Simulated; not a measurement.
Single-point calculation, with input and output: SnSe (part 1 of 2)

SnSe (Pnma, 8 atoms in the cell), computed with DFT, HSE06, plane waves, PAW, no spin polarisation (unnamed code).

The structure derives from an entry of the Crystallography Open Database. The geometry comes from this level: r2scan-rvv10. Figures and captions count atoms from 1; the log counts them from 0 in places.

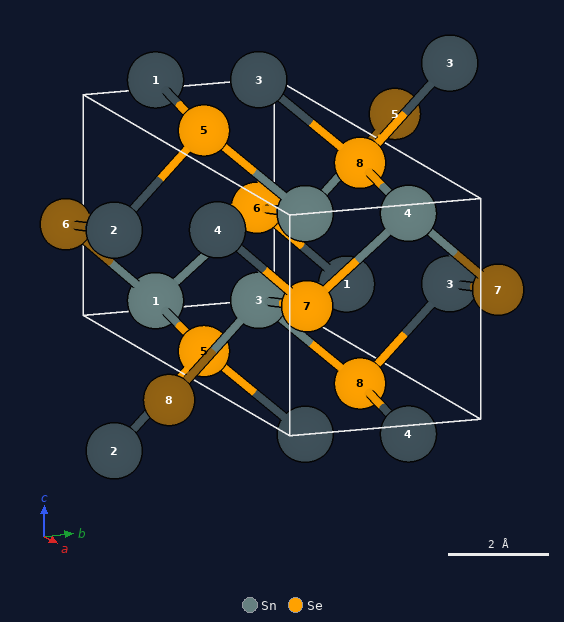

The structure (ball-and-stick view of the cell of the calculation, seen slightly off an axis; neighbours outside the cell are drawn fainter; atoms are numbered from 1 in the order of the input). Near neighbours in the crystal (not all of them lie inside the picture): Sn has 3 Se at 2.75 to 2.77 Å; Se has 3 Sn at 2.75 to 2.77 Å.

Input file
```yaml
crystal:
  lattice:
    - [11.57949627, 0.0, 0.0]
    - [0.0, 4.127146062, 0.0]
    - [0.0, 0.0, 4.5666931555]
  atoms:
    - { symbol: Sn, position: [0.1187874251, 0.25, 0.112935463] }
    - { symbol: Sn, position: [0.3812125749, 0.75, 0.612935463] }
    - { symbol: Sn, position: [0.6187874251, 0.25, 0.387064537] }
    - { symbol: Sn, position: [0.8812125749, 0.75, 0.887064537] }
    - { symbol: Se, position: [0.3531524639, 0.25, 0.0119862543] }
    - { symbol: Se, position: [0.1468475361, 0.75, 0.5119862543] }
    - { symbol: Se, position: [0.8531524639, 0.25, 0.4880137457] }
    - { symbol: Se, position: [0.6468475361, 0.75, 0.9880137457] }
kpoints:
  mp_grid: { grid: [2, 4, 4] }
  band_path:
    path:
      - [0.0, 0.0, 0.0]
      - [0.5, 0.0, 0.0]
      - [0.5, 0.5, 0.0]
      - [0.0, 0.5, 0.0]
      - [0.0, 0.0, 0.5]
      - [0.5, 0.0, 0.5]
      - [0.5, 0.5, 0.5]
      - [0.0, 0.5, 0.5]
      - [0.0, 0.0, 0.325521]
      - [0.0, 0.330729, 0.0]
      - [0.0, 0.3, 0.0]
    npoints: 1
hamiltonian:
  xc: hse06
scf:
  occupations: { method: fixed }
  n_extra_bands: 6
output:
  forces: true
  stress: true
  eigenvalues: true
  write_density: true
  write_potential: true
  elf: true
  volumetric_format: npy
```

Launched with:
```bash
dft run input.yaml --threads 4 --pin off --max-ram 5529MiB --backend cpu --events-out ev --progress --plain --runs-dir out
```

What the program printed
```
Warning: output.stress: scf.convergence.dr2_threshold = 1e-7 eV (the SCF's general default) is looser than the 8e-10 eV advised for a printed stress (1e-10 eV for each atom of the cell: 8). What an SCF threshold leaves in a stress goes as its square root, and in the free energy as the threshold itself, and one threshold admits the most on a small cell: of the crystals measured, under no hybrid functional and no lock of the moments, on runs that ended without the residual-converged pass, on stresses that held no estimate of that error, the worst erred by over 100 MPa in a component at 1e-7 eV an atom and by under 5 at 1e-10. Set scf.convergence.dr2_threshold to 8e-10 eV or tighter. The threshold is an SCF's pass mark: one that does not reach it within its budget of iterations ends unconverged, or closes short of it on a stop that the run arms, and scf.convergence.dr2_threshold's page says what that costs each kind of run
Warning: output.stress: scf.exx.energy_threshold = 1e-6 eV is looser than the 8e-8 eV advised for a stress under a hybrid functional (1e-8 eV for each atom of the cell: 8). Every SCF of the exchange loop can meet its threshold on dr2 while the loop round them stops early: no threshold on dr2 bounds what that leaves in the stress. Set scf.exx.energy_threshold to 8e-8 eV or tighter. The threshold is the loop's pass mark: a loop that does not reach it within its budget of cycles ends unconverged, and scf.exx.energy_threshold's page has the law
scf.n_extra_bands = 6 over 60 filled bands (N_el = 120.0): the run solves 66 bands
Engine: dft, aarch64-unknown-linux-gnu
Pseudopotentials: kind: paw
Pseudopotential: Sn, paw, valence charge 14, recommended cutoff 420 eV (normal), Sn.paw
Pseudopotential: Se, paw, valence charge 16, recommended cutoff 420 eV (normal), Se.paw
Functional definition: HSE06
  parameter a = 0.25
  parameter omega = 0.11/bohr
  exchange = pbe_x - a*pbe_x_sr(omega) + a*exact_x_sr(omega)
  correlation = pbe_c
davidson cushion auto → on  (no smearing: the cushion is to keep the highest requested band from converging to the state above it; pin scf.eigensolver.cushion to override)
Crystal: 8 atoms, lattice volume = 218.244 Å³
Basis set: ecut = 420 eV, 4269 PW (Γ), exchange–correlation on 160×60×64 points (8 copies of the dense FFT grid, shifted against one another)
Bands: 66, of which v1, the nominal top of the filled ones, is band 60 counted from 1 (59 counted from 0)
Symmetry: 8 space group operations
Space group: Pnma (ITA 62), of the structure as read, at distance tolerance 6.0e-5 Å
k-points: 18 of 32
Non-local potential: Sn, projectors of the file, l = 0: 2, l = 1: 2, l = 2: 2, l = 3: 2
Non-local potential: Se, projectors of the file, l = 0: 2, l = 1: 2, l = 2: 3, l = 3: 1
PAW form: soft (Blöchl's): semilocal exchange-correlation on the pseudo side does not see the compensation charge
PAW frozen core: Sn, regenerated for the run's functional, and the local potential with it (the file was generated under x = pbe(κ = 0.804, μ = 0.2195149727645171), c = pbe(β = 0.06672455060314922))
PAW frozen core: Se, regenerated for the run's functional, and the local potential with it (the file was generated under x = pbe(κ = 0.804, μ = 0.2195149727645171), c = pbe(β = 0.06672455060314922))
PAW one-centre angular grid: Sn, 590 points (default); XC on 64 Gauss nodes
PAW one-centre angular grid: Se, 590 points (default); XC on 64 Gauss nodes
Initial density: superposition of atomic densities (neutral atoms: chi_scale 0, normalization atom), corrected by the library's trained network
Initial wavefunctions: pseudopotential atomic-orbital guess
Functional: x = pbe(κ = 0.804, μ = 0.2195149727645171), c = pbe(β = 0.06672455060314922), warm-up for x = pbe(κ = 0.804, μ = 0.2195149727645171) + 0.25 (exact − pbe) at short range (hse, ω = 0.20786987370883472 Å⁻¹), c = pbe(β = 0.06672455060314922); HSE06 as pw.x's `hse` composes it (authors' and Libxc's form: `xc: wpbeh`)
SCF iter   1: F=—  HF=-45976.631735 eV  |F-HF|=—  |Δ(HF+E_count)|=         —  Δρ=1.43e-3  dr2=6.37e-3  ethr=1.77e-3  ⟨swp⟩=6.4  Hψ=4709  notcnv=0
preconditioner: auto → none  [insulator: Δε(μ)=0.967 eV  Ē_g=15.727 eV  n_scr=56 (ndim 8)  ℏωp=22.5 eV  f_vac=0.002]
SCF iter   2: F=—  HF=-45976.634383 eV  |F-HF|=—  |Δ(HF+E_count)|=   2.65e-3  Δρ=8.11e-4  dr2=2.43e-3  ethr=5.31e-6  ⟨swp⟩=4.6  Hψ=4478  notcnv=0  defer=2
iter 3 solved again at ethr=1.73e-7 eV; its pass at ethr=2.03e-6 eV (dr2=2.08e-4 eV) is discarded
SCF iter   3: F=—  HF=-45976.633994 eV  |F-HF|=—  |Δ(HF+E_count)|=   3.88e-4  Δρ=3.96e-4  dr2=2.05e-4  ethr=1.73e-7  ⟨swp⟩=3.1  Hψ=5727  notcnv=0
SCF iter   4: F=-45976.634241 eV  HF=-45976.634246 eV  |F-HF|=5.25e-6  |Δ(HF+E_count)|=   2.52e-4  Δρ=1.30e-4  dr2=4.85e-5  ethr=1.71e-7  ⟨swp⟩=3.2  Hψ=3165  notcnv=0
SCF 1 stopped early in 4 iterations: F = -45976.634241 eV  dr2 = 4.85e-5
  greatest PAW one-centre occupation: 1.000 electrons in one spin orbital (limit 2), on the Se atom at site 7 (counted from 0), in its partial waves of l = 2
Initial density: handed on by an earlier stage of this run
Initial wavefunctions: those handed on with the density
Functional: x = pbe(κ = 0.804, μ = 0.2195149727645171) + 0.25 (exact − pbe) at short range (hse, ω = 0.20786987370883472 Å⁻¹), c = pbe(β = 0.06672455060314922); HSE06 as pw.x's `hse` composes it (authors' and Libxc's form: `xc: wpbeh`)
Exchange kernel: α = 0.2500, screened, ω = 0.2079 Å⁻¹, Wigner–Seitz truncation, v(0) = 1042.3216 eV·Å³, q-mesh 2×4×4, nearest image of the exchange supercell L = 16.51 Å, pair-density grid 50×20×24, without the augmentation charges, whose exchange is taken in its separable form by FFT convolution over the k-point mesh (sized by the pseudopotential files, 80×30×32 at the most), smooth part of the exact exchange by density-matrix convolution
Frozen-core exchange: fock
SCF iter   1: F=—  HF=-45998.918724 eV  |F-HF|=—  |Δ(HF+E_count)|=         —  Δρ=4.97e-3  dr2=4.96e-2  ethr=4.04e-7  ⟨swp⟩=8.2  Hψ=6877  notcnv=0
preconditioner: auto → none  [insulator: Δε(μ)=1.349 eV  Ē_g=8.894 eV  n_scr=56 (ndim 8)  ℏωp=15.9 eV  f_vac=0.002]
SCF iter   2: F=—  HF=-45998.888537 eV  |F-HF|=—  |Δ(HF+E_count)|=   3.02e-2  Δρ=2.39e-3  dr2=1.17e-2  ethr=4.04e-7  ⟨swp⟩=5.1  Hψ=5215  notcnv=0
SCF iter   3: F=—  HF=-45998.886744 eV  |F-HF|=—  |Δ(HF+E_count)|=   1.79e-3  Δρ=8.10e-4  dr2=4.53e-3  ethr=4.04e-7  ⟨swp⟩=4.8  Hψ=4013  notcnv=0
SCF iter   4: F=—  HF=-45998.917223 eV  |F-HF|=—  |Δ(HF+E_count)|=   3.05e-2  Δρ=8.90e-4  dr2=1.72e-3  ethr=4.04e-7  ⟨swp⟩=4.8  Hψ=5047  notcnv=0
SCF iter   5: F=—  HF=-45998.916670 eV  |F-HF|=—  |Δ(HF+E_count)|=   5.53e-4  Δρ=1.49e-4  dr2=1.91e-4  ethr=4.04e-7  ⟨swp⟩=4.0  Hψ=4171  notcnv=0
SCF iter   6: F=—  HF=-45998.917473 eV  |F-HF|=—  |Δ(HF+E_count)|=   8.03e-4  Δρ=1.79e-4  dr2=9.19e-5  ethr=6.87e-8  ⟨swp⟩=4.3  Hψ=3923  notcnv=0
SCF iter   7: F=-45998.917447 eV  HF=-45998.917448 eV  |F-HF|=5.30e-7  |Δ(HF+E_count)|=   2.47e-5  Δρ=3.22e-5  dr2=6.88e-6  ethr=6.87e-8  ⟨swp⟩=3.1  Hψ=3028  notcnv=0
SCF 2 stopped early in 7 iterations: F = -45998.917447 eV  dr2 = 6.88e-6
  Residual-converged pass: ⟨swp⟩=4.4  Hψ=4210  notcnv=0  max |occ|·‖R‖ = 6.6e-6 eV (tolerance 6.7e-6 eV)  dr2=6.73e-6  dr2_onsite=2.60e-7  max |Δocc| = 0.0e0
  greatest PAW one-centre occupation: 1.000 electrons in one spin orbital (limit 2), on the Se atom at site 6 (counted from 0), in its partial waves of l = 2
hybrid outer 1: dexx = +3.520e-2 eV, tail = 4.28e-4 eV
Exchange kernel: α = 0.2500, screened, ω = 0.2079 Å⁻¹, Wigner–Seitz truncation, v(0) = 1042.3216 eV·Å³, q-mesh 2×4×4, nearest image of the exchange supercell L = 16.51 Å, pair-density grid 50×20×24, without the augmentation charges, whose exchange is taken in its separable form by FFT convolution over the k-point mesh (sized by the pseudopotential files, 80×30×32 at the most), smooth part of the exact exchange by density-matrix convolution
Frozen-core exchange: fock
SCF iter   1: F=—  HF=-45998.916714 eV  |F-HF|=—  |Δ(HF+E_count)|=         —  Δρ=5.81e-5  dr2=1.12e-5  ethr=1.78e-6  ⟨swp⟩=2.8  Hψ=2657  notcnv=0
preconditioner: auto → none  [insulator: Δε(μ)=1.345 eV  Ē_g=8.883 eV  n_scr=56 (ndim 8)  ℏωp=15.9 eV  f_vac=0.002]
SCF iter   2: F=—  HF=-45998.916734 eV  |F-HF|=—  |Δ(HF+E_count)|=   1.98e-5  Δρ=4.22e-5  dr2=4.70e-6  ethr=8.22e-9  ⟨swp⟩=5.0  Hψ=4711  notcnv=0
SCF iter   3: F=—  HF=-45998.916733 eV  |F-HF|=—  |Δ(HF+E_count)|=   1.35e-6  Δρ=1.47e-5  dr2=2.38e-7  ethr=3.45e-9  ⟨swp⟩=3.0  Hψ=2930  notcnv=0
SCF iter   4: F=—  HF=-45998.916734 eV  |F-HF|=—  |Δ(HF+E_count)|=   8.38e-7  Δρ=4.39e-6  dr2=3.93e-8  ethr=1.38e-10  ⟨swp⟩=4.7  Hψ=4563  notcnv=0
SCF iter   5: F=—  HF=-45998.916734 eV  |F-HF|=—  |Δ(HF+E_count)|=   1.54e-8  Δρ=7.11e-7  dr2=1.78e-9  ethr=3.03e-11  ⟨swp⟩=3.3  Hψ=3246  notcnv=0
SCF iter   6: F=-45998.916734 eV  HF=-45998.916734 eV  |F-HF|=2.76e-10  |Δ(HF+E_count)|=   1.05e-8  Δρ=4.44e-7  dr2=4.63e-10  ethr=2.32e-12 (applied; sched 1.00e-12)  ⟨swp⟩=5.8  Hψ=4295  notcnv=0
SCF 3 converged in 6 iterations: F = -45998.916734 eV  dr2 = 4.63e-10
  Residual-converged pass: ⟨swp⟩=2.2  Hψ=2491  notcnv=0  max |occ|·‖R‖ = 7.5e-7 eV (tolerance 8.9e-7 eV)  dr2=4.59e-10  dr2_onsite=3.85e-11  max |Δocc| = 0.0e0
hybrid outer 2: dexx = +7.136e-6 eV, tail = 2.54e-7 eV, Δε = 1.87e-3 eV (about 7.94e-5 eV left of the loop's levels), ΔF = 2.02e-2 eV/Å (tail 3.91e-3)
Exchange kernel: α = 0.2500, screened, ω = 0.2079 Å⁻¹, Wigner–Seitz truncation, v(0) = 1042.3216 eV·Å³, q-mesh 2×4×4, nearest image of the exchange supercell L = 16.51 Å, pair-density grid 50×20×24, without the augmentation charges, whose exchange is taken in its separable form by FFT convolution over the k-point mesh (sized by the pseudopotential files, 80×30×32 at the most), smooth part of the exact exchange by density-matrix convolution
Frozen-core exchange: fock
SCF iter   1: F=—  HF=-45998.916732 eV  |F-HF|=—  |Δ(HF+E_count)|=         —  Δρ=2.16e-6  dr2=1.98e-8  ethr=1.06e-9  ⟨swp⟩=4.4  Hψ=2943  notcnv=0
preconditioner: auto → none  [insulator: Δε(μ)=1.346 eV  Ē_g=8.884 eV  n_scr=56 (ndim 8)  ℏωp=15.9 eV  f_vac=0.002]
SCF iter   2: F=-45998.916732 eV  HF=-45998.916732 eV  |F-HF|=3.13e-10  |Δ(HF+E_count)|=   2.44e-9  Δρ=6.09e-7  dr2=2.15e-9  ethr=1.52e-11  ⟨swp⟩=4.1  Hψ=3647  notcnv=0
SCF 4 converged in 2 iterations: F = -45998.916732 eV  dr2 = 2.15e-9
  Residual-converged pass: ⟨swp⟩=3.0  Hψ=2992  notcnv=0  max |occ|·‖R‖ = 1.0e-6 eV (tolerance 1.1e-6 eV)  dr2=2.07e-9  dr2_onsite=2.76e-10  max |Δocc| = 0.0e0
```

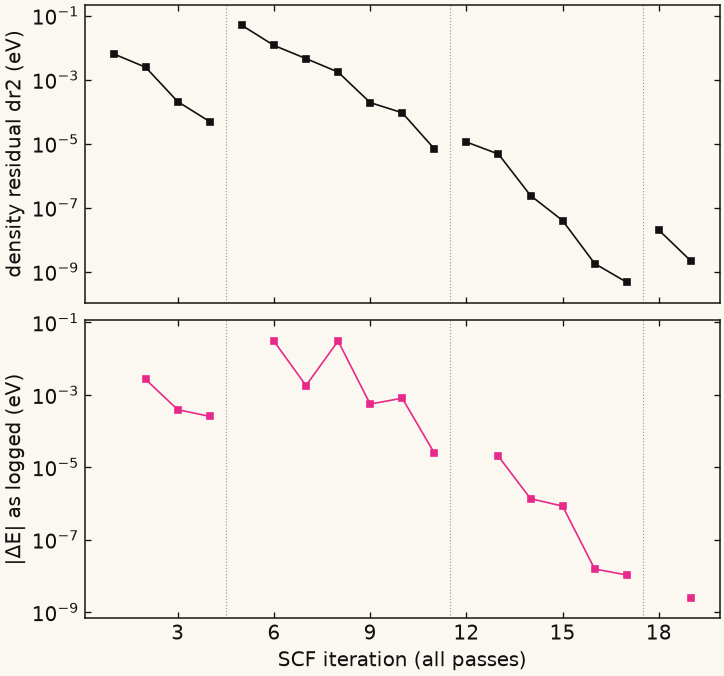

Convergence of the self-consistent field: density residual dr2 and size of the energy change against the SCF iteration. The run starts with a semilocal functional; after that each stretch between dotted lines is one SCF of the hybrid functional between two exact rebuilds of the exchange operator by the outer loop. Early passes are stopped at a loose threshold. The passes take 4, 7, 6 and 2 iterations.

```
hybrid outer 3: dexx = +8.702e-9 eV, tail = 5.17e-9 eV, Δε = 1.08e-4 eV (about 1.93e-5 eV left of the loop's levels), ΔF = 2.35e-4 eV/Å (tail 5.60e-4)
NSCF: frozen V_eff on 11 k-points
hybrid SCF converged: 3 outer / 15 inner (+4 warm-up), last move |dexx| = 8.70e-9 eV, tail = 5.17e-9 eV
Stability not checked: this state was not tested for a lower state beside it, because the functional holds exact exchange (a hybrid, or Hartree-Fock), whose exchange loop this test does not read (fock_operator; see scf.lower_state_search)
Free energy (F): -45998.916732 eV
Frozen-core exchange: fock
Harris-Foulkes:  -45998.916732 eV  (|F-HF|=3.13e-10)
Internal energy: -45998.916732 eV  (E = F + TS)
E sigma→0 (E₀):  -45998.916732 eV
Fermi energy:    8.291300 eV
--- Per-component energies (eV) ---
  E_band       = -2216.131633
  E_kinetic    = 1210.504714
  E_local      = -13500.385898  (includes V_loc(G=0)·N_el)
  E_nonlocal   = -2520.132040
  E_hartree    = 7102.326229
  E_xc         = -1538.553168
  E_vxc        = -623.385724  (∫ρ·V_xc dr)
  E_exx        = -417.676568  (= α·E_x^exact, valence–valence)
  E_paw        = -24190.544668  (= ΣΔE_a)
  E_vpaw       = -152.030879  (= ΣTr[D̂ρ^β])
  E_aug_tail   = -0.002359  (compensation charges beyond the density's cutoff)
  E_ewald      = -12141.204550
  E_core_change = -3.248427  (= ΣΔE_core)
  E_smearing   = -0.000000  (= −TS)
  E_closure    = 0.000004  (closes the sum)
  Σ components = -45998.916732   (vs F -45998.916732, Δ=0.00e0)
```

Timing: the HSE06 single point behind this (8 atoms in its input) took 4.7 min on 4 threads of Arm Neoverse V1, with a peak memory of 4.6 GiB. The host was shared with other jobs. The unnamed code was a development build.
